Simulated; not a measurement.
Run report: ZnBH₂F, single-point calculation

The run: single-point calculation of ZnBH₂F. Method and program: RKS r2SCAN-D4/def2-TZVPP.

The geometry comes from this level: PBE0-D4/def2-TZVP.

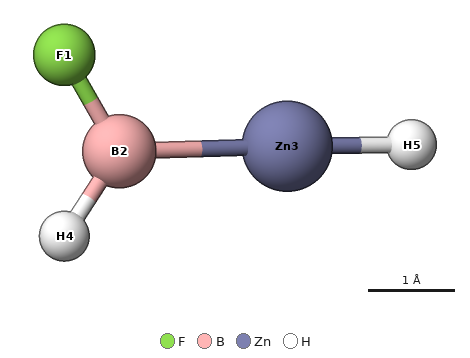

Fig. 1: The structure (ball-and-stick view, seen at a tilt; atoms are numbered from 1 in the order of the input). Sticks mark near contacts.

## The input
```yaml
crystal:
  periodic: [false, false, false]
  atoms:
    - {symbol: F, position_ang: [-1.520745, -0.919679, -0.502961]}
    - {symbol: B, position_ang: [-0.407512, -0.705405, 0.188694]}
    - {symbol: Zn, position_ang: [0.736476, 1.026358, -0.166907]}
    - {symbol: H, position_ang: [-0.154564, -1.572985, 0.991826]}
    - {symbol: H, position_ang: [1.598043, 2.300331, -0.413087]}
basis:
  gaussian: {orbitals: def2-TZVPP}
hamiltonian: {xc: r2scan, dispersion: d4}
```

Command:
```bash
dft run in.yaml --threads 2 --pin off --events-out ev --progress --plain --max-ram 4352MiB
```

## What the program printed
```
Functional definition: r2SCAN
  name "r2SCAN"
  cite "Furness, Kaplan, Ning, Perdew & Sun, J. Phys. Chem. Lett. 11, 8208 (2020) doi:10.1021/acs.jpclett.0c02405"
  cite "Furness, Kaplan, Ning, Perdew & Sun, J. Phys. Chem. Lett. 11, 9248 (2020) doi:10.1021/acs.jpclett.0c03077"
  parent r2scan
  parameter k0 = 0.174
  parameter k1 = 0.065
  parameter a1 = 4.9479
  exchange = r2scan_x(k0 = k0, k1 = k1, a1 = a1)
  correlation = r2scan_c
942 factors; their error is unknown
mean field evaluation 1: about -51841.3303 eV, gradient 5.6e1 eV
mean field evaluation 2: about -51833.1516 eV, gradient 1.2e2 eV
mean field evaluation 4: about -51845.0779 eV, gradient 3.3e0 eV
mean field evaluation 8: about -51845.0827 eV, gradient 2.7e-1 eV
mean field -51845.08280431 eV, -1905.2716511992 hartree, gradient 6.9e-5 eV, S^2 0.000000; 0 other end points of the search recorded, 0 dependent functions left out
reference -51845.08281799 eV, -1905.2716517019 hartree; 23, 23 occupied and 131, 131 virtual orbitals, 942 factors
Total energy: -51845.09637881 eV, -1905.2721500526 hartree
```

## Key numbers

```csv
quantity,value
outcome,converged
total energy,−51845.0964 eV
mean-field energy,−51845.0828 eV
dispersion energy,−0.0136 eV
SCF solution under orbital rotations,stable
hardware,"2 threads of Intel Xeon, 31 GiB of memory available, shared host"
wall time,1.8 s (CPU time 3.3 s)
peak memory,0.2 GiB
```
